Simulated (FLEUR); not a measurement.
# Energy of W along an even scaling of the cell

System: W (1 atom in the cell).
Method: Kohn-Sham DFT of a periodic cell, LDA, all-electron, no spin polarisation (FLEUR MaX-R8.1 (later development tree)).

The 5 runs differ only in the geometry, by an even scaling of the cell at fixed fractional positions. The structure derives from an entry of the Crystallography Open Database.

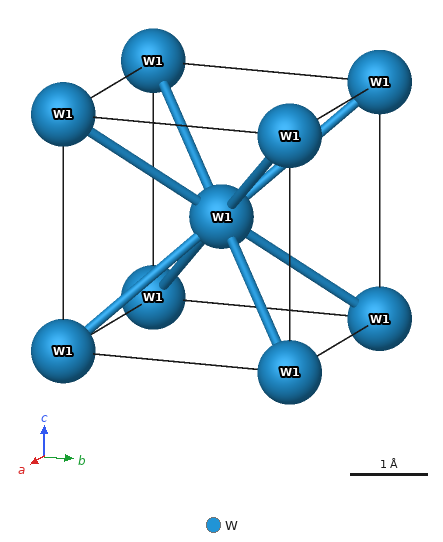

Figure 1. The structure of run 3 (ball-and-stick view of the cell 2 times as large as that of the calculation, set on its symmetry axes, seen slightly off an axis; atoms are numbered from 1 in the order of the input).

**Input of run 3**
```
<?xml version="1.0" encoding="UTF-8" standalone="no"?>
<fleurInput fleurInputVersion="0.39">
   <comment>
      W                                                                                                   
   </comment>
   <calculationSetup>
      <cutoffs Kmax="4.17" Gmax="12.9" GmaxXC="12.9" numbands="0"/>
      <scfLoop itmax="60" minDistance="0.00001" maxIterBroyd="15" imix="Anderson" alpha="0.05" precondParam="0.0" spinf="2.0" sdNocoIR="T"/>
      <coreElectrons ctail="T" frcor="F" kcrel="0" coretail_lmax="0"/>
      <xcFunctional name="vwn" relativisticCorrections="F"/>
      <magnetism jspins="1"/>
      <soc l_soc="F" theta="0.0" phi="0.0" spav="F"/>
      <expertModes spex="0" secvar="F"/>
      <geometryOptimization l_f="F" forcealpha="1.0" forcemix="BFGS" epsdisp="0.00001" epsforce="0.00001"/>
      <ldaU l_linMix="F" mixParam="0.05" spinf="1.0"/>
   </calculationSetup>
   <cell>
      <bzIntegration valenceElectrons="28.0" mode="hist" fermiSmearingEnergy="0.00183747">
         <kPointListSelection listName="default-1"/>
         <!-- k-points included here -->
         <xi:include xmlns:xi="http://www.w3.org/2001/XInclude" href="kpts.xml"> </xi:include>
      </bzIntegration>
      <!-- symmetry operations included here -->
      <xi:include xmlns:xi="http://www.w3.org/2001/XInclude" href="sym.xml"> </xi:include>
      <bulkLattice scale="1.0000000000">
         <bravaisMatrix>
            <row-1>   -2.9901986846301867     2.9901986846301867     2.9901986846301867</row-1>
            <row-2>    2.9901986846301867    -2.9901986846301867     2.9901986846301867</row-2>
            <row-3>    2.9901986846301867     2.9901986846301867    -2.9901986846301867</row-3>
         </bravaisMatrix>
      </bulkLattice>
   </cell>
   <atomSpecies>
      <species name="Tungsten (W)" element="W" atomicNumber="74">
         <mtSphere radius="2.35" gridPoints="793" logIncrement="0.017"/>
         <atomicCutoffs lmax="10" lnonsphr="8"/>
         <electronConfig flipSpins="F">
            <coreConfig>(1s1/2) (2s1/2) (2p1/2) (2p3/2) (3s1/2) (3p1/2) (3p3/2) (4s1/2) (3d3/2) (3d5/2) (4p1/2) (4p3/2) (4d3/2) (4d5/2)</coreConfig>
            <valenceConfig>(5s1/2) (5p1/2) (5p3/2) (6s1/2) (4f5/2) (4f7/2) (5d3/2) (5d5/2)</valenceConfig>
            <stateOccupation state="(5d3/2)" spinUp="0.800000" spinDown="0.800000"/>
            <stateOccupation state="(5d5/2)" spinUp="1.200000" spinDown="1.200000"/>
         </electronConfig>
         <energyParameters s="6" p="6" d="5" f="4"/>
         <lo type="SCLO" l="0" n="5" eDeriv="0"/>
         <lo type="SCLO" l="1" n="5" eDeriv="0"/>
         <lo type="SCLO" l="2" n="5" eDeriv="2"/>
         <lo type="SCLO" l="3" n="4" eDeriv="2"/>
      </species>
   </atomSpecies>
   <atomGroups>
      <atomGroup species="Tungsten (W)">
         <relPos label="                   1">.0000000000 .0000000000 .0000000000</relPos>
         <force calculate="T" relaxXYZ="TTT"/>
      </atomGroup>
   </atomGroups>
   <output dos="F" band="F" slice="F">
      <checks vchk="F" cdinf="F"/>
      <bandDOS minEnergy="-.5*Htr" maxEnergy="0.5*Htr" sigma="0.015" storeEVData="T"/>
      <vacuumDOS vacdos="F" integ="F" star="F" nstars="0" locx1="0.0" locy1="0.0" locx2="0.0" locy2="0.0" nstm="0" tworkf="0.0"/>
      <unfoldingBand unfoldBand="F" supercellX="1" supercellY="1" supercellZ="1"/>
      <plotting iplot="0" polar="F">
         <plot TwoD="T" vec1="  1.0  0.0  0.0" vec2="  0.0  1.0  0.0" vec3="  0.0  0.0  1.0" zero="  0.0  0.0  0.0" file="plot"/>
      </plotting>
      <chargeDensitySlicing numkpt="0" minEigenval="0.0" maxEigenval="0.0" nnne="0" pallst="F"/>
      <specialOutput eonly="F"/>
      <moessbauerParams electricFieldGradient="T" isomerShift="T" coreHyperfine="T" valenceHyperfine="T"/>
      <magneticCircularDichroism mcd="F" energyLo="-10.0" energyUp="0.0"/>
   </output>
  <!-- We include the file relax.xml here to enable relaxations (see documentation) -->
  <xi:include xmlns:xi="http://www.w3.org/2001/XInclude" href="relax.xml"> <xi:fallback/> </xi:include>
</fleurInput>
```

Command:
```bash
inpgen -f crystal.txt -profile fastHighL; fleur_MPI
```

Run 4 has the same physical settings and fractional positions; its lattice vectors (Å) are:
```
  -1.603168    1.603168    1.603168
   1.603168   -1.603168    1.603168
   1.603168    1.603168   -1.603168
```

**Results, with one run withheld**

| run | volume per atom (Å³) | free energy per atom, from the lowest run given (meV) |
| --- | --- | --- |
| 1 | 14.897 | 14.78 |
| 2 | 15.214 | 0.00 |
| 3 | 15.848 | 11.04 |
| 4 | 16.482 | ? |
| 5 | 16.798 | 111.39 |

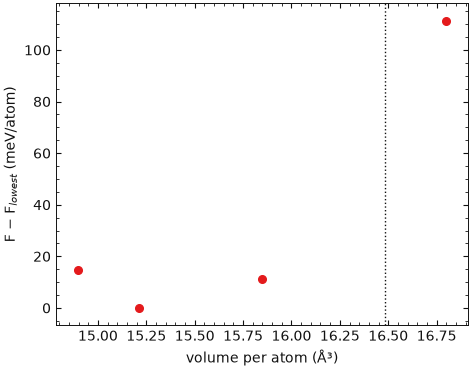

Figure 2. Free energy per atom of the runs given; the dotted line marks run 4.

What should run 4 give?

A quadratic polynomial in V^(−2/3) (the Birch–Murnaghan form), fitted to the 4 runs given, misses them by at most 0.08 meV per atom. With x = V^(−2/3) − 0.15975 Å⁻², it reads F = 2.5946 − 5073.6 x + 1.352e+06 x² (meV per atom). At run 4 it gives 68.35 meV per atom, and the run itself gives 68.35. The fit has its minimum at 15.390 Å³ per atom, where V d²F/dV² gives 327 GPa: the bulk modulus at this level, since symmetry fixes the shape and the positions.

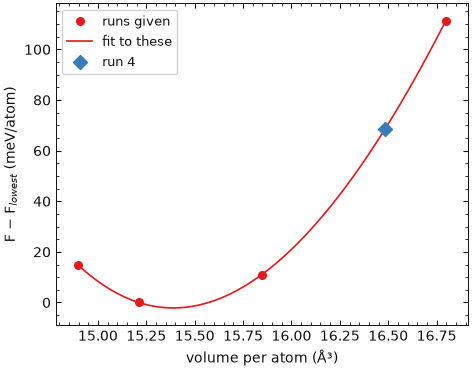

Figure 3. The fit and the withheld run.

**Output (run 4)**
```
Welcome to FLEUR        (www.flapw.de)
      MaX-Release 8.1          (www.max-centre.eu)

 ========== k-point set info ==========
 Selected k-point list: default-1
 k-point list type: mesh
 12 x 12 x 12
 Number of k points: 72

 ------------Calculation Setup---------------------------
 Number of MPI-tasks      :            1
 Number of PE/node        :            1
 Number of OMP-threads    :            1
 Most efficient MPI parallelization for:
           1           2           3           4           6           8           9          12          18          24          36          72
 Additional eigenvalue parallelization possible
 Number of basis functions:          176
 Approximate size of matrices (H+S) per k-point:         0.000 GB
 --------------------------------------------------------

 Iteration:     1   Distance:      14.29779635 me/bohr^3

 Iteration:     2   Distance:      13.08678819 me/bohr^3

 Iteration:     3   Distance:       6.58614300 me/bohr^3

 Iteration:     4   Distance:       1.99400358 me/bohr^3

 Iteration:     5   Distance:       1.54379182 me/bohr^3

 Iteration:     6   Distance:       0.16710596 me/bohr^3

 Iteration:     7   Distance:       0.28125127 me/bohr^3

 Iteration:     8   Distance:       0.01571874 me/bohr^3

 Iteration:     9   Distance:       0.02573530 me/bohr^3

 Iteration:    10   Distance:       0.00170573 me/bohr^3

 Iteration:    11   Distance:       0.00026485 me/bohr^3

 Iteration:    12   Distance:       0.00004402 me/bohr^3

 Iteration:    13   Distance:       0.00000220 me/bohr^3

 ********************************************************************
 Run finished successfully
 Stop message:
   all done
 ********************************************************************
```

Notes: Spin–orbit coupling is left out, which matters for W.

Time and hardware: 5 timed runs behind this (LDA equation of state) needed 10 to 12 s of wall time each (median 11 s), on one thread of Arm Neoverse V1. The hosts were shared, so the times are rough.
